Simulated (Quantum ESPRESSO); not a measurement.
# Band structure of BaAlGeH

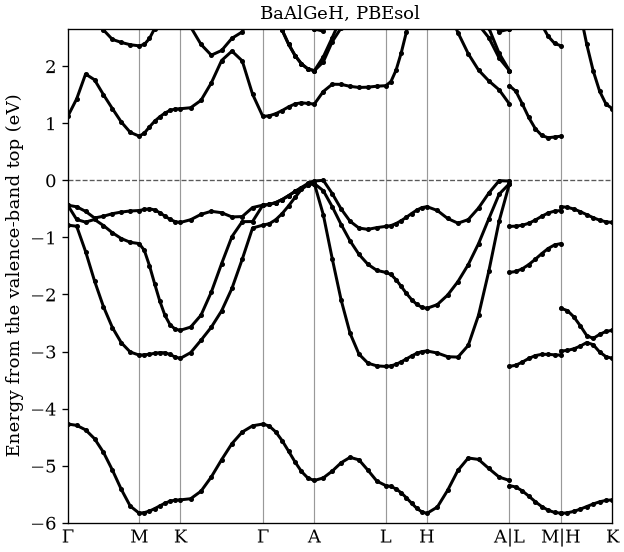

BaAlGeH (space group P3m1, No. 156); a = 4.345 Å and c = 5.216 Å. The bands below were calculated in Quantum ESPRESSO with the PBEsol functional (a plane-wave cutoff of 1578 eV). Dots are the computed points. Zero is the top of the valence band.

On the lines shown, the highest filled state is between A and L (about 12 % of the way from A), the lowest empty one between M and L (about 25 % of the way from M). The gap between them is 0.75 eV and indirect; the smallest vertical gap is 1.30 eV, between M and L (about 13 % of the way from M). Another maximum, between A and H (about 12 % of the way from A), lies only 7 meV lower. The uppermost set of filled bands, three in number, spans 3.3 eV on these lines. A gap of 1.0 eV parts them from the next set. PBEsol as a rule gives too small a gap, so the measured one is probably larger. Spin–orbit coupling isn't included.

Wall times in the study that this comes from, which may hold more runs than are used here (Quantum ESPRESSO's pw.x, PBEsol, BaAlGeH, 4 atoms, cutoff 116 Ry), all on 4 MPI ranks of Arm Neoverse V1, shared host:

| run | k-mesh | wall time |
| --- | --- | --- |
| SCF | 6×6×4 | 32 s |
| bands at fixed density | – | 27 s |

Each time is that of one step. Some steps read the files of earlier runs, which need not all be listed here.

[This study's Quantum ESPRESSO runs used version 7.5.]
